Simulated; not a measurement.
## Single-point calculation, with input and output: H2

System: H2.
Method: RKS BLYP-D4/def2-TZVPP.

The geometry comes from this level: PBE0-D4/def2-TZVP.

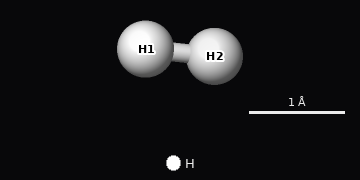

*The structure (ball-and-stick view, seen at a tilt; atoms are numbered from 1 in the order of the input).*

Bond lengths as drawn: H–H 0.75 Å.

### The input
```yaml
crystal:
  periodic: [false, false, false]
  atoms:
    - {symbol: H, position_ang: [-0.409258, -1.703046, 3.426443]}
    - {symbol: H, position_ang: [-0.873521, -1.550566, 2.862557]}
basis:
  gaussian: {orbitals: def2-TZVPP}
hamiltonian: {xc: {name: BLYP}, dispersion: d4}
```

Launch command:
```bash
dft run in.yaml --threads 5 --pin off --events-out ev --progress --plain --max-ram 66560MiB --backend cpu
```

### The program's output
```
Functional definition: BLYP
  name "BLYP"
  cite "Becke, Phys. Rev. A 38, 3098 (1988) doi:10.1103/PhysRevA.38.3098"
  cite "Lee, Yang & Parr, Phys. Rev. B 37, 785 (1988) doi:10.1103/PhysRevB.37.785"
  parameter beta = 0.0042
  parameter a = 0.04918
  parameter b = 0.132
  parameter c = 0.2533
  parameter d = 0.349
  exchange = b88_x(beta = beta)
  correlation = lyp_c(a = a, b = b, c = c, d = d)
118 factors; their error is unknown
mean field evaluation 1: about -31.4243 eV, gradient 1.0e1 eV
mean field evaluation 2: about -31.7663 eV, gradient 4.0e0 eV
mean field evaluation 4: about -31.8277 eV, gradient 5.8e-2 eV
mean field evaluation 8: about -31.8260 eV, gradient 8.3e-5 eV
mean field -31.82604655 eV, -1.1695856381 hartree, gradient 8.3e-5 eV, S^2 0.000000; 0 other end points of the search recorded, 0 dependent functions left out
reference -31.82623897 eV, -1.1695927095 hartree; 1, 1 occupied and 27, 27 virtual orbitals, 118 factors
Total energy: -31.83113686 eV, -1.1697727039 hartree
```

### Key numbers

- outcome: converged
- total energy: −31.8311 eV
- mean-field energy: −31.8262 eV
- dispersion energy: −0.0049 eV
- SCF solution under orbital rotations: stable
- hardware: 5 CPU threads, shared host
- peak memory: 0.77 GiB

Time and hardware: the BLYP-D4/def2-TZVPP run behind this (2 atoms in its input) needed 0.25 s on 5 threads of AMD EPYC 7R13. The machine was shared with other jobs. The program was a development build.
